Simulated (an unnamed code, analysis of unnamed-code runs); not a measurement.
# F centre in CaF2: optical absorption band, PBE, part 2 of 2

Aim: the optical absorption band of the F centre in CaF2, to be set beside the measurement. Set-up: PBE, 96-site cell, PBE lattice, 420 eV, k: the zone centre alone, difference of Kohn-Sham levels. The model is a cell of 96 host atoms with 1 F taken out. No excited state is computed here: the difference of two Kohn–Sham levels of the ground state stands in for the transition energy. The difference of two Kohn–Sham levels is the crudest estimate of an excitation energy.

unnamed code; PBE, 96-site cell, PBE lattice, 420 eV, k: the zone centre alone, difference of Kohn-Sham levels.

So far: Starting point; Relaxation, charge 0.

### 3. Ground state

Both spins' levels are needed to pick the two between which the electron moves, so the ground state is solved with empty bands.

This step: plane-wave PAW DFT, PBE; single point of a defect supercell.

File ground/input.yaml:

```yaml
crystal:
  lattice:
    - [11.02087045, 0.0, 0.0]
    - [0.0, 11.02087045, 0.0]
    - [0.0, 0.0, 11.02087045]
  atoms:
    - { symbol: Ca, position: [4.337e-05, 4.337e-05, 4.337e-05] }
    - { symbol: Ca, position: [0.000441324, 0.25004043, 0.25004043] }
[... 3 atom lines left out ...]
    - { symbol: F, position: [0.127552256, 0.375, 0.375] }
    - { symbol: F, position: [0.375, 0.127552256, 0.375] }
    - { symbol: F, position: [0.375, 0.375, 0.127552256] }
    - { symbol: F, position: [0.124499728, 0.124499728, 0.375532346] }
[... 1 atom line left out ...]
    - { symbol: F, position: [0.375532346, 0.124499728, 0.124499728] }
[... 3 atom lines left out ...]
    - { symbol: Ca, position: [0.248080091, 0.248080091, 0.501919909] }
[... 3 atom lines left out ...]
    - { symbol: F, position: [0.375, 0.375, 0.622447744] }
[... 6 atom lines left out ...]
    - { symbol: Ca, position: [0.248080091, 0.501919909, 0.248080091] }
[... 3 atom lines left out ...]
    - { symbol: F, position: [0.375, 0.622447744, 0.375] }
[... 18 atom lines left out ...]
    - { symbol: Ca, position: [0.501919909, 0.248080091, 0.248080091] }
[... 3 atom lines left out ...]
    - { symbol: F, position: [0.622447744, 0.375, 0.375] }
[... 30 atom lines left out ...]
    - { symbol: Ca, position: [0.501919909, 0.501919909, 0.501919909] }
[... 10 atom lines left out ...]
    - { symbol: F, position: [0.875, 0.875, 0.875] }
basis:
  ecutwfc: 420
  xc_grid: 2
hamiltonian:
  xc: pbe
kpoints:
  mp_grid: { grid: [1, 1, 1] }
magnetization:
  spin_polarized: true
  initial_magnetization: 1
  spin_locking: { lock_magnetization: hard }
scf:
  occupations: { method: fermi_dirac, width: 0.01 }
  max_iter: 120
  n_extra_bands: 30
  lower_state_search: "off"
output:
  forces: true
  eigenvalues: true
  eigenstates: { localisation: true }
checkpoint:
  read: "../relax.run"
  write: "../ground.run"
  compress: false
  write_wavefunctions: true
  write_every: 100000
```

On the command line:

```sh
> dft run input.yaml --threads 2 --pin off --max-ram 4710MiB --backend cpu --events-out ev --progress --plain --runs-dir out
```

Numbers of over 12 decimals in the logs are rounded to 6 here.

Log:

```text
[...]
Warning: the band count 411 (scf.n_extra_bands) hosts the net moment |M| = 1.0000 μB (N_el = 761) but caps the reachable moment at 2·n_bands − N_el = 61.0000 μB, below the 476 bands that the automatic rule leaves for it — a moment growing past the seed, or [...]
[...]
Crystal: 95 atoms, lattice volume = 1338.590 Å³
Basis set: ecut = 420 eV, 26145 PW (Γ), exchange–correlation on 150×150×150 points (8 copies of the dense FFT grid, shifted against one another)
Bands: 411, of which v1, the nominal top of the filled ones, is band 381 counted from 1 (380 counted from 0)
Symmetry: 24 space group operations
[...]
k-points: 1
[...]
Starting moments: Σ|m| = 1 μB on 95 of 95 sites; this step starts from the density that it was given
[...]
--- Forces (eV/Å), atoms counted from 1 ---
  atom   1  Ca     0.00024100     0.00024100     0.00024100
  atom   2  Ca    -0.00567749    -0.00459619    -0.00459619
  [... 3 atoms left out ...]
  atom   6  F      0.00522969     0.00000000     0.00000000
  atom   7  F     -0.00000000     0.00522969    -0.00000000
  atom   8  F     -0.00000000     0.00000000     0.00522969
  [... 6 atoms left out ...]
  atom  15  Ca     0.01067397     0.01067397    -0.01067397
  [... 3 atoms left out ...]
  atom  19  F     -0.00000000     0.00000000    -0.00522969
  [... 6 atoms left out ...]
  atom  26  Ca     0.01067397    -0.01067397     0.01067397
  [... 3 atoms left out ...]
  atom  30  F     -0.00000000    -0.00522969    -0.00000000
  [... 18 atoms left out ...]
  atom  49  Ca    -0.01067397     0.01067397     0.01067397
  [... 3 atoms left out ...]
  atom  53  F     -0.00522969     0.00000000     0.00000000
  [... 30 atoms left out ...]
  atom  84  Ca    -0.01067397    -0.01067397    -0.01067397
  [... 11 atoms left out ...]
  max |Σ_I F_I| component: 9.54e-18 eV/Å
--- Band table (eV) ---
[...]
[key lines of the parts left out:]
SCF converged after 2 iterations
Magnetization: 1.0000 μB (381.0000 up, 380.0000 down)
Free energy (F): -109261.733422 eV
Fermi energy:    9.086889 (↑ 9.455807, ↓ 6.306584) eV
```

Wall time 42 s (2 threads of Arm Neoverse V1, shared host); peak memory 2.8 GiB; 83 s of CPU time.

This step gave:

```yaml
free_energy: -109261.7334 eV
total_moment: 1 μB
integral_of_the_absolute_spin_density: 1.012 μB
spin_contamination: 4.60e-4
```

From eigenstates.tsv, first k-point; energies on the run's zero. The participation number counts the atoms that a state is spread over, of 95; bands count from 0.

| spin | band | energy (eV) | occupation | participation | largest share on | share |
| --- | --- | --- | --- | --- | --- | --- |
| down | 374 | 2.930 | 1.00 | 49.2 | F18 | 0.03 |
| down | 375 | 2.930 | 1.00 | 49.5 | F90 | 0.03 |
| down | 376 | 2.930 | 1.00 | 48.8 | F41 | 0.02 |
| down | 377 | 3.005 | 1.00 | 60.1 | F81 | 0.02 |
| down | 378 | 3.005 | 1.00 | 60.0 | F91 | 0.02 |
| down | 379 | 3.005 | 1.00 | 60.1 | F33 | 0.02 |
| down | 380 | 9.597 | 0.00 | 19.2 | Ca15 | 0.09 |
| down | 381 | 10.513 | 0.00 | 56.3 | Ca15 | 0.05 |
| down | 382 | 11.016 | 0.00 | 51.9 | Ca49 | 0.06 |
| down | 383 | 11.016 | 0.00 | 53.2 | Ca84 | 0.06 |
| down | 384 | 11.016 | 0.00 | 58.3 | Ca15 | 0.05 |
| up | 375 | 2.929 | 1.00 | 49.5 | F35 | 0.03 |
| up | 376 | 2.929 | 1.00 | 48.9 | F23 | 0.03 |
| up | 377 | 3.004 | 1.00 | 59.5 | F93 | 0.02 |
| up | 378 | 3.004 | 1.00 | 59.6 | F92 | 0.02 |
| up | 379 | 3.004 | 1.00 | 59.5 | F41 | 0.02 |
| up | 380 | 8.576 | 1.00 | 10.4 | Ca15 | 0.14 |
| up | 381 | 10.335 | 0.00 | 89.4 | Ca15 | 0.02 |
| up | 382 | 10.942 | 0.00 | 32.3 | Ca15 | 0.08 |
| up | 383 | 10.942 | 0.00 | 31.4 | Ca49 | 0.09 |
| up | 384 | 10.942 | 0.00 | 32.6 | Ca15 | 0.08 |
| up | 385 | 11.213 | 0.00 | 52.1 | Ca37 | 0.05 |

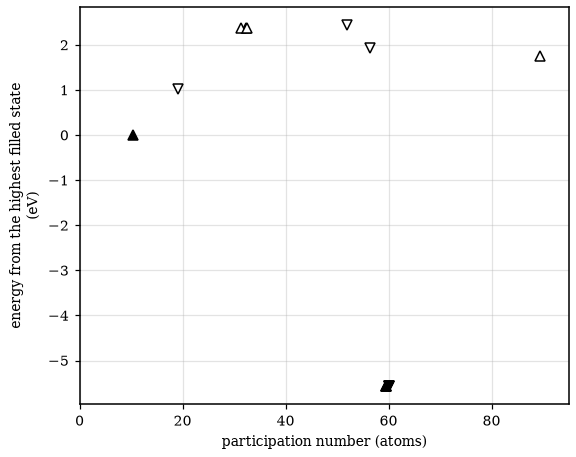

States next to the filling edge at the first k-point: energy against spread. Filled marks are occupied, open marks empty; triangles up and down are the spins.

Under PBE at the zone centre alone, the highest filled state is spin up, spread over 10 of 95 atoms, and the lowest empty one, 1.02 eV above it, is spin down, spread over 19 of 95 atoms.

The atoms' spheres hold 0.21 of the 1 μB, none over 0.03 μB.

### 4. What came out

| Item | Value |
| --- | --- |
| difference of the two Kohn–Sham levels, taken for the vertical absorption energy | 2.37 eV |
| time of the whole chain | 4.9 min on 2 threads |

In words: Difference of the two Kohn–Sham levels, taken for the vertical absorption energy: computed 2.37 eV, measured 3.3 eV; 0.93 eV below the measurement. The excited 2p-like state of an F centre is diffuse and lies near the conduction band, so small cells and semilocal functionals mix it with band states. The measured peak is a vertical transition broadened by phonons.

[Logs are printed without paths, hosts, clocks, repeated set-up lines and the standing remarks that a program may print on its own settings, such as how far it seeks lower states.]

[Hosts, paths, dates, database ids (printed as entryN), source tags and the programs' standing remarks are cut or masked in the printed files.]

[For some hosts the program warned that the k-mesh of the response run may be too coarse for force constants and the static dielectric constant; such warnings are not shown here.]
